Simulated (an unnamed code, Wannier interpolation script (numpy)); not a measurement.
## NiPt: Hall response under strain

Aim: follow the Hall conductivities of NiPt as the cell is strained.

Program: the unnamed code. Level of theory: PBE, plane waves, spinors with spin–orbit coupling; Wannier interpolation. Results are calculated unless marked as measured.

## Step 1: Starting point

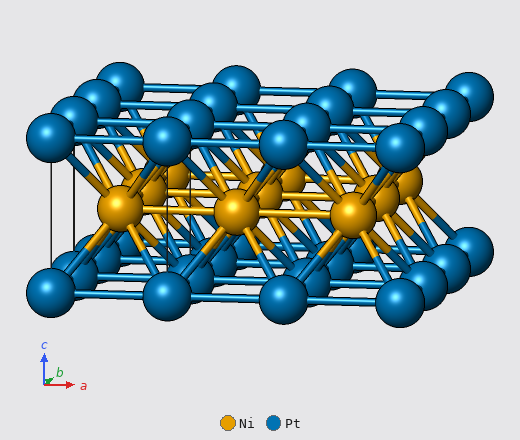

Start, viewed slightly off an axis; nickel orange, platinum blue. 3×3×1 cells are drawn. Some periodic images of atoms are drawn too.

The cell is taken from the Materials Project. The cell comes from a database of computed structures and need not be a phase that has been made.

## Step 2: Self-consistent run, the unnamed code

Without spin–orbit coupling the anomalous Hall conductivity of a collinear magnet vanishes, so the run uses two-component states. It also sets the energy scale for the windows of the Wannier step. With the coupling on, the direction of the moments lowers the symmetry and decides which components may be finite. A path through the zone is solved too, as a test for the model.

Starting order: parallel moments, majority spin along (0.00, 0.00, 1.00).

File input.yaml:

```yaml
crystal:
  lattice:
    - [2.7099397941, 0.0, 0.0]
    - [0.0, 2.7099397941, 0.0]
    - [0.0, 0.0, 3.57832]
  atoms:
    - { symbol: Ni, position: [0.5, 0.5, 0.5], spin: 1.0, spin_axis: [0.0, 0.0, 1.0] }
    - { symbol: Pt, position: [0.0, 0.0, 0.0] }
kpoints:
  mp_grid: { grid: [8, 8, 6] }
  band_path:
    path:
      - [0.0, 0.0, 0.0]
      - [0.0, 0.5, 0.0]
      - [0.5, 0.5, 0.0]
      - [0.0, 0.0, 0.0]
      - [0.0, 0.0, 0.5]
      - [0.0, 0.5, 0.5]
    npoints: 15
scf:
  occupations: { method: fermi_dirac, width: 0.05 }
  n_extra_bands: 18
  max_iter: 120
hamiltonian:
  xc: pbe
  pseudopotentials: { kind: nc_fr }
magnetization:
  noncollinear: true
  spin_orbit: true
basis:
  ecutwfc: 1070.0
output:
  write_bands: true
  eigenvalues: true
checkpoint:
  write: ck
```

The run is started by

```console
> dft run input.yaml --threads 2 --pin off --max-ram 5120MiB --backend cpu --events-out ev --progress --plain --runs-dir out
```

Numbers of over 12 decimals in the logs are rounded to 6 here.

Output:

```text
Warning: basis.ecutwfc = 1070 eV is below the records' recommended 1333.357926 eV, and the density's cutoff is lower with it unless basis.ecutrho_ratio is high enough to keep the records' density cutoff: compare with a run at a higher cutoff
scf.n_extra_bands = 18 over 36 filled bands (N_el = 36.0): the run solves 54 bands
Engine: dft, aarch64-unknown-linux-gnu
Pseudopotentials: kind: nc_fr
[...]
k-point 0: bands = [... 32 lower, 20.9074, 20.9368, 21.0724, 21.6117, 21.6551, 22.0237, 24.0609, 24.0616, ... 14 higher]
  k-point 1: bands = [... 32 lower, 20.6395, 20.8057, 20.8178, 21.2413, 21.4870, 21.6947, 22.5776, 22.6033, ... 14 higher]
  k-point 2: bands = [... 32 lower, 20.0422, 20.1559, 20.4774, 20.4785, 20.5312, 20.7434, 21.0216, 21.1539, ... 14 higher]
  k-point 59: bands = [... 32 lower, 20.4120, 21.1737, 21.9307, 22.1967, 27.2290, 27.4522, 28.3763, 28.5252, ... 14 higher]
[key lines of the parts left out:]
SCF converged after 18 iterations
Magnetization: |M| = 1.0376 μB,  M = (-0.0000, +0.0000, +1.0376) μB
Free energy (F): -8124.935808 eV
Fermi energy:    21.197845 eV
```

The job ended after 97 s (2 threads of Arm Neoverse V1, shared host; peak memory 0.69 GiB; 3.2 min of CPU time).

Numbers from this step:

* Fermi energy: 21.20 eV
* magnetization: 1.038 μB

The run ends ferromagnetic, in the typed pattern.

The cutoff lies under the one recommended for these potentials, to save time; total energies need not be converged at it.

## Step 3: Wannier functions

Hall sums need up to millions of k-points, far too many to solve directly. Wannier functions carry the Hamiltonian from a coarse mesh to any point. States in the frozen window are kept exactly on the mesh, and the wide outer window gives the s and p orbitals states to project on.

Trial orbitals: Ni 4s, Ni 4p, Ni 3d, Pt 6s, Pt 6p and Pt 5d (36 spinor functions). The windows are counted from the Fermi energy of the run before: outer to 44.7 eV above it, frozen to 3.0 eV.

input.yaml, the sections that differ from step 2:

```yaml
kpoints:
  mp_grid: { grid: [8, 8, 6] }
checkpoint:
  read: ck
  post_process_only: true
output:
  wannier:
    kmesh: [5, 5, 4]
    projections:
      - { species: Ni, l: s, shell: 4 }
      - { species: Ni, l: p, shell: 4 }
      - { species: Ni, l: d, shell: 3 }
      - { species: Pt, l: s, shell: 6 }
      - { species: Pt, l: p, shell: 6 }
      - { species: Pt, l: d, shell: 5 }
    seedname: w
    disentanglement: { window: [11.32, 65.88], frozen_window: [11.32, 24.2] }
# crystal, scf, hamiltonian, magnetization, basis: as in step 2
```

Output:

```text
[...]
Ni: the file doesn't list 4p, so it is added from the neutral free atom
Pt: the file doesn't list 6p, so it is added from the neutral free atom
[...]
Crystal: 2 atoms, lattice volume = 26.278 Å³
Basis set: ecut = 1070 eV, 2059 PW (Γ)
Bands: 54, of which v1, the nominal top of the filled ones, is band 36 counted from 1 (35 counted from 0)
Symmetry: 8 space group operations + 8 with time reversal
[...]
--- Band table (eV; the first three rows and the last of 60) ---
  k-point 0: bands = [... 32 lower, 20.9074, 20.9368, 21.0724, 21.6117, 21.6551, 22.0237, 24.0609, 24.0616, ... 14 higher]
  k-point 1: bands = [... 32 lower, 20.6395, 20.8057, 20.8178, 21.2413, 21.4870, 21.6947, 22.5776, 22.6033, ... 14 higher]
  k-point 2: bands = [... 32 lower, 20.0422, 20.1559, 20.4774, 20.4785, 20.5312, 20.7434, 21.0216, 21.1539, ... 14 higher]
  k-point 59: bands = [... 32 lower, 20.4120, 21.1737, 21.9307, 22.1967, 27.2290, 27.4522, 28.3763, 28.5252, ... 14 higher]
[key lines of the parts left out:]
Magnetization: |M| = 1.0376 μB,  M = (-0.0000, +0.0000, +1.0376) μB
Free energy (F): -8124.935808 eV
Fermi energy:    21.197845 eV
```

The job ended after 2.5 min (2 threads; peak memory 1.3 GiB; 5 min of CPU time).

The run warns that some states missed the solver's threshold; the test on the path below shows whether that reached the model.

The run wrote the overlaps, projections and energies for the next step.

## Step 4: Berry-phase sums

The Berry curvature peaks sharply where spin–orbit coupling splits states near the Fermi energy, so the sum is repeated on finer meshes, and a temperature smooths the occupation step.

A script picks the subspace from the projections, lowers the spread by a short descent, and takes spin and orbital operators from the orthonormalised projections. Pairs of states closer than 0.02 eV are damped in the spin and orbital sums (the key broadening serves the optics alone). Meshes are rounded to multiples of the Wannier mesh, and the results are averaged over the point group, which imposes its zeros and equalities. The tops of the windows are set anew from the energies on the Wannier mesh. Vectors are given as (σ_yz, σ_zx, σ_xy). The axis is that of the majority spin, which the programs print as a positive magnetization (up less down electrons); the magnetic moment of electrons points against their spin, so papers that count along it give the other sign.

File berry.in:

```
seed = w
model = projections
fermi_energy = 21.19785
temperature = 300
threads = 2
electrons = 20
moments = -0.000 0.000 0.715  0.000 -0.000 0.296
meshes = 20 20 16  40 40 32  55 55 44
reduce_mesh = true
outer_window = 11.32 65.07
frozen_window = 11.32 24.20
subspace_iterations = 15
spread_steps = 150
start = atomic
broadening = 0.2
plane = -0.5 -0.0 -0.5  1 0 0  0 0 1
plane_points = 61
node_window = 0.2
node_mesh = 14
tight_binding_limit = true
bands_file = bands.tsv
path = 0 0 0  0 0.5 0  0.5 0.5 0  0 0 0  0 0 0.5  0 0.5 0.5
check_window = 1.5
```

The run is started by

```console
> python berry.py berry.in
```

Output:

```text
Wannier interpolation of Berry-phase quantities

 bands 86, functions 36, k-points 100 (5 5 4), neighbours 6
 states in the outer window: 62 to 69; frozen: 20 to 24
 subspace: Omega_I = 23.7391 A^2 after 15 iterations; least singular value of the projections 6.58e-02; spread descent 58 steps; share on the trial orbitals 0.9894
 total spread 38.3862 A^2
   n      centre (A)                     spread (A^2)
   1    1.3549    1.3550    1.7893     1.3065
   2    1.3550    1.3548    1.7892     1.3131
   3    1.3550    1.3550    1.7890     1.5880
   4    1.3550    1.3550    1.7891     1.6102
   5    1.3550    1.3550    1.7892     1.5363
   6    1.3550    1.3550    1.7892     1.5412
[...]
sums are averaged over 16 operations of the point group (8 with time reversal)
 Fermi level of the model for 20 electrons at 300 K: 21.1995 eV (+2 meV from the typed one)

 bands on the path within 1.5 eV of the Fermi level: miss against the run's own, r.m.s. 19.1 meV, largest 157 meV (1395 levels)
 model ready after 19 s

 anomalous Hall conductivity at the Fermi level (S/cm)
   mesh            T = 0: yz          zx          xy    |  T: yz          zx          xy       seconds   points summed
   20   20   16          0.0         0.0      1168.9  |         0.0         0.0      1143.4       9.8      6400
   40   40   32          0.0         0.0      1293.3  |         0.0         0.0      1228.4      11.2      7500
   55   55   44          0.0         0.0      1121.9  |         0.0         0.0      1168.2      18.5     12600
 mesh 20 20 16: spin Hall z:xy x:yz y:zx    1736.8    2367.9    2125.9; orbital     829.3     767.7     809.9; Nernst   0.000   0.000  -1.620
 mesh 40 40 32: spin Hall z:xy x:yz y:zx    1740.1    2314.9    2045.4; orbital     886.9     565.9     837.4; Nernst   0.000   0.000  -0.943
 mesh 55 55 44: spin Hall z:xy x:yz y:zx    1713.0    2247.3    2118.3; orbital     868.6     511.1     853.6; Nernst   0.000   0.000  -1.229
 without the off-diagonal position elements, mesh 40 40 32, at T:         0.0         0.0      1230.9
 largest part removed by the averaging on the shifted mesh 20 20 16 (noise of model and mesh): ahc 43, shc 166, ohc 258

 at the Fermi level, T = 300 K: states below 20.000, density of states 3.004 /eV a cell
 anomalous Nernst conductivity yz zx xy (A/(m K)):     0.000     0.000    -1.229
 plasma energies xx yy zz (eV):    5.731    5.731    5.113
 spin moment of the model (muB):    0.000    0.000    0.998
 orbital moment about the atoms (muB):   0.0000   0.0000   0.1095
 spin Hall conductivity ((hbar/e) S/cm); rows current, columns field
   x         0.0        0.0        0.0
             0.0        0.0     2247.3
             0.0    -2118.3        0.0
   y         0.0        0.0    -2247.3
             0.0        0.0        0.0
          2118.3        0.0        0.0
   z         0.0     1713.0        0.0
         -1713.0        0.0        0.0
             0.0        0.0        0.0
 orbital (atom-centred) Hall conductivity ((hbar/e) S/cm); rows current, columns field
   x         0.0        0.0        0.0
             0.0        0.0      511.1
             0.0     -853.6        0.0
   y         0.0        0.0     -511.1
             0.0        0.0        0.0
           853.6        0.0        0.0
   z         0.0      868.6        0.0
          -868.6        0.0        0.0
             0.0        0.0        0.0
[...]
curvature map on 61 x 61 points: largest |Omega| x y z (A^2)      992.2        0.0      576.6

 touching points of neighbouring bands within 0.2 eV: 40 found (13 s; the search isn't exhaustive)
    k (fractional)              lower band  E-EF (eV)  Chern number
  -0.5000  -0.5000   0.1001       16       0.006 line or unresolved
   0.0171   0.2148   0.4337       21      -0.128 line or unresolved
   0.2148   0.0171   0.4337       21      -0.128 line or unresolved
   0.3626  -0.1278   0.0000       21       0.065 line or unresolved
  -0.1278   0.3626   0.0000       21       0.065 line or unresolved
  -0.3335  -0.3518   0.0000       19      -0.149 line or unresolved
  -0.5000   0.0000  -0.2805       20       0.111       +1
   0.0000   0.5000  -0.2805       20       0.111       +1
   0.0866  -0.3456   0.0000       21      -0.025 line or unresolved
  -0.3456   0.0866   0.0000       21      -0.025 line or unresolved
   0.0000   0.5000   0.4972       19      -0.109       +1
   0.5000   0.0000   0.4972       19      -0.109       +1
  -0.0628  -0.3373   0.0000       21      -0.068 line or unresolved
  -0.3373  -0.0628   0.0000       21      -0.068 line or unresolved
   0.2444   0.0054  -0.5000       23       0.165 line or unresolved
   0.0054   0.2444   0.5000       23       0.165 line or unresolved
   0.3709   0.3781   0.0000       20       0.127 line or unresolved
  -0.3286   0.4334   0.0000       18      -0.008 line or unresolved
   0.4334  -0.3286   0.0000       18      -0.008 line or unresolved
  -0.0543  -0.3348   0.0000       21      -0.081 line or unresolved
  -0.3348  -0.0543   0.0000       21      -0.081 line or unresolved
  -0.4800   0.0151  -0.5000       20      -0.019 line or unresolved
   0.0151  -0.4800   0.5000       20      -0.018 line or unresolved
   0.1494   0.3719   0.0000       21       0.117 line or unresolved
   0.3719   0.1494   0.0000       21       0.117 line or unresolved
   0.0318  -0.2099   0.5000       23       0.181 line or unresolved
  -0.2099   0.0318  -0.5000       23       0.181 line or unresolved
   0.0000   0.5000   0.2805       20       0.111       -1
   0.5000   0.0000   0.2805       20       0.111       -1
   0.3279  -0.0209   0.0000       21      -0.116 line or unresolved
  -0.0209   0.3279   0.0000       21      -0.116 line or unresolved
  -0.2148   0.0171   0.4337       21      -0.128 line or unresolved
   0.0171  -0.2148   0.4337       21      -0.128 line or unresolved
   0.3329   0.0472   0.0000       21      -0.091 line or unresolved
   0.0472   0.3329   0.0000       21      -0.091 line or unresolved
   0.0106   0.3269   0.0000       21      -0.121 line or unresolved
   0.3269   0.0106   0.0000       21      -0.121 line or unresolved
   0.0000   0.0000  -0.2632       22       0.103       -1
  -0.5000   0.0000  -0.4972       19      -0.109       -1
   0.0000  -0.5000  -0.4972       19      -0.109       -1

 done after 84 s
```

Wall time 85 s (2 threads); peak memory 0.43 GiB; 2.3 min of CPU time.

The model follows the run's bands within 1.5 eV of the Fermi energy to 19 meV r.m.s. and 157 meV at worst, inside the 50 and 400 meV that were set as limits.

On the meshes from coarse to fine the Hall conductivity along the spin axis at 300 K reads 1143, 1228 and 1168 S/cm. The last step changes it by about 5 %.

On the meshes from coarse to fine the spin Hall component z:xy at 300 K reads 1737, 1740 and 1713 (hbar/e) S/cm. The last step changes it by about 2 %, so at the Fermi energy the sum has settled for this model.

T = 300 K, mesh [55, 55, 44]. The anomalous Hall conductivity, xy by shift of the Fermi energy, zero at the neutral filling:

| shift of the Fermi energy (eV) | anomalous Hall conductivity, xy (S/cm) |
| --- | --- |
| -1.4 | -295 |
| -1.2 | -139 |
| -1.0 | -697 |
| -0.8 | -2595 |
| -0.6 | -3081 |
| -0.4 | -1667 |
| -0.2 | -209 |
| 0.0 | 1168 |
| 0.2 | 1722 |
| 0.4 | 1274 |
| 0.6 | 652 |
| 0.8 | 289 |
| 1.0 | 192 |
| 1.2 | 150 |
| 1.4 | 133 |

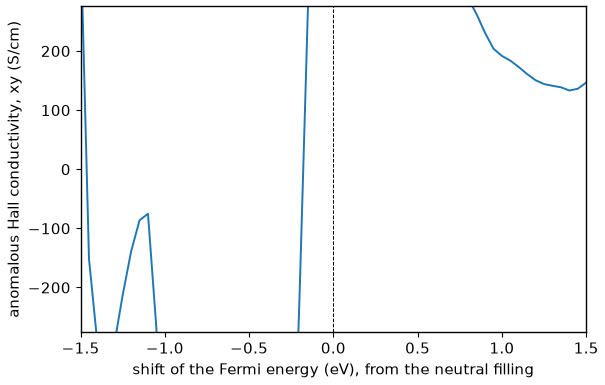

Anomalous Hall conductivity, xy, plotted against shift of the Fermi energy.

T = 300 K, mesh [55, 55, 44]. Table of spin Hall conductivity, z:xy by shift of the Fermi energy, zero at the neutral filling:

| shift of the Fermi energy (eV) | spin Hall conductivity, z:xy ((hbar/e) S/cm) |
| --- | --- |
| -1.50 | -317 |
| -1.25 | -127 |
| -1.00 | -187 |
| -0.75 | 1129 |
| -0.50 | 1452 |
| -0.25 | 1582 |
| 0.00 | 1713 |
| 0.25 | 1458 |
| 0.50 | 944 |
| 0.75 | 647 |
| 1.00 | 472 |
| 1.25 | 380 |
| 1.50 | 243 |

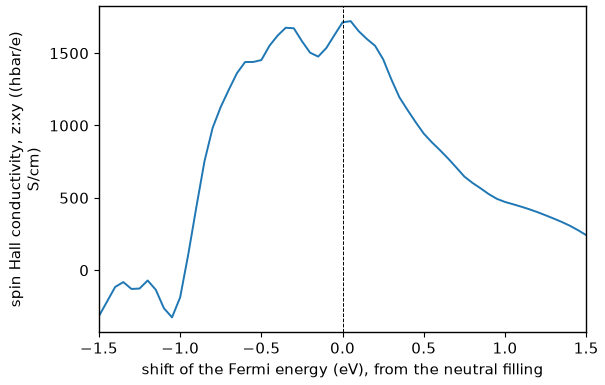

Spin Hall conductivity, z:xy, plotted against shift of the Fermi energy.

## Step 5: SCF on spinors, the unnamed code

The cell is changed (axial strain -0.020, counted from the unstrained cell), and the chain is run anew.

Starting order: parallel moments, majority spin along (0.00, 0.00, 1.00).

The cell differs from the one that the last finished run ended in (a 2.710 → 2.737 Å, b 2.710 → 2.737 Å, c 3.578 → 3.507 Å).

input.yaml, the sections that differ from step 3:

```yaml
crystal:
  lattice:
    - [2.73745258, 0.0, 0.0]
    - [0.0, 2.73745258, 0.0]
    - [0.0, 0.0, 3.5067536]
  atoms:
    - { symbol: Ni, position: [0.5, 0.5, 0.5], spin: 1.0, spin_axis: [0.0, 0.0, 1.0] }
    - { symbol: Pt, position: [0.0, 0.0, 0.0] }
kpoints:
  mp_grid: { grid: [8, 8, 6] }
  band_path:
    path:
      - [0.0, 0.0, 0.0]
      - [0.0, 0.5, 0.0]
      - [0.5, 0.5, 0.0]
      - [0.0, 0.0, 0.0]
      - [0.0, 0.0, 0.5]
      - [0.0, 0.5, 0.5]
    npoints: 15
output:
  write_bands: true
  eigenvalues: true
checkpoint:
  write: ck
# scf, hamiltonian, magnetization, basis: as in step 3
```

The run is started by

```console
> dft run input.yaml --threads 2 --pin off --max-ram 5120MiB --backend cpu --events-out ev --progress --plain --runs-dir out
```

Output:

```text
[...]
Crystal: 2 atoms, lattice volume = 26.278 Å³
Basis set: ecut = 1070 eV, 2083 PW (Γ)
Bands: 54, of which v1, the nominal top of the filled ones, is band 36 counted from 1 (35 counted from 0)
Symmetry: 8 space group operations + 8 with time reversal
[...]
k-points: 60 of 384 (time reversal used)
[...]
k-point 0: bands = [... 32 lower, 20.8845, 20.9640, 21.0800, 21.6161, 21.6470, 22.0201, 24.5273, 24.5305, ... 14 higher]
  k-point 1: bands = [... 32 lower, 20.6805, 20.7712, 20.8054, 21.2357, 21.4652, 21.6695, 22.9678, 23.0009, ... 14 higher]
  k-point 2: bands = [... 32 lower, 20.2155, 20.2483, 20.3757, 20.4694, 20.7093, 20.8081, 20.9542, 21.1017, ... 14 higher]
  k-point 59: bands = [... 32 lower, 20.3936, 21.1149, 21.7583, 22.0308, 27.2214, 27.4448, 28.2294, 28.3732, ... 14 higher]
[key lines of the parts left out:]
SCF converged after 18 iterations
Magnetization: |M| = 1.0266 μB,  M = (-0.0000, -0.0000, +1.0266) μB
Free energy (F): -8124.926669 eV
Fermi energy:    21.186963 eV
```

Wall time 98 s (2 threads); peak memory 0.69 GiB.

This step gave:

- Fermi energy: 21.19 eV
- magnetization: 1.027 μB

The run ends ferromagnetic, in the typed pattern.

## Step 6: Wannier functions

The Wannier step is made anew for this run.

Trial orbitals: Ni 4s, Ni 4p, Ni 3d, Pt 6s, Pt 6p and Pt 5d (36 spinor functions). The windows are counted from the Fermi energy of the run before: outer to 44.7 eV above it, frozen to 3.0 eV.

input.yaml, the sections that differ from step 5:

```yaml
kpoints:
  mp_grid: { grid: [8, 8, 6] }
checkpoint:
  read: ck
  post_process_only: true
output:
  wannier:
    kmesh: [5, 5, 4]
    projections:
      - { species: Ni, l: s, shell: 4 }
      - { species: Ni, l: p, shell: 4 }
      - { species: Ni, l: d, shell: 3 }
      - { species: Pt, l: s, shell: 6 }
      - { species: Pt, l: p, shell: 6 }
      - { species: Pt, l: d, shell: 5 }
    seedname: w
    disentanglement:
      window: [11.32, 65.87]
      frozen_window: [11.32, 24.19]
      conv_tol: 1.0e-07
      mix: 0.5
    minimise: true
    conv_tol: 1.0e-05
    max_iter: 1500
    write_tb: true
    ahc: { kmesh: [20, 20, 16], sigma_tolerance_s_per_cm: 10.0 }
# crystal, scf, hamiltonian, magnetization, basis: as in step 5
```

Output:

```text
[...]
Ni: the file doesn't list 4p, so it is added from the neutral free atom
Pt: the file doesn't list 6p, so it is added from the neutral free atom
[...]
Crystal: 2 atoms, lattice volume = 26.278 Å³
Basis set: ecut = 1070 eV, 2083 PW (Γ)
Bands: 54, of which v1, the nominal top of the filled ones, is band 36 counted from 1 (35 counted from 0)
Symmetry: 8 space group operations + 8 with time reversal
[...]
WARN: <dir> 80 periodic images of 80 elements of H(R) lie 4.88e-4 to 1.95e-3 Å beyond their element's nearest image, near the 9.77e-4 Å window within which an element is shared among its images; whether they share it moves the interpolated H(k) by 2.4e-3 eV (Frobenius norm, root mean square over the Brillouin zone); at the model's own mesh points H(k) does not change
[key lines of the parts left out:]
Magnetization: |M| = 1.0266 μB,  M = (-0.0000, -0.0000, +1.0266) μB
Free energy (F): -8124.926669 eV
Fermi energy:    21.186963 eV
```

Wall time 7.5 min (2 threads); peak memory 1.3 GiB.

This step gave:

```
gauge-invariant spread                         : 23.57 Å²
total spread                                   : 29.38 Å²
line searches of the spread                    : 38
subspace iterations                            : 174
mean miss of frozen states between mesh points : 0.005803 eV
```

The run warns that some states missed the solver's threshold; the test on the path below shows whether that reached the model.

(Part 1 of 2 ends here.)

[Logs and program files are shortened in this print: banners, set-up blocks, solver, clock and traceback lines can be left out without a mark of their own.]

[Logs are printed without paths, hosts, clocks, repeated set-up lines and the standing remarks that a program may print on its own settings, such as how far it seeks lower states.]

[Hosts, paths, dates, database ids (printed as entryN), source tags and the programs' standing remarks are cut or masked in the printed files.]

[Where a cell is said to come from a database of computed structures, the database is the Materials Project.]

[Lattice constants of own cells that a recipe calls measured were typed without a cited source.]
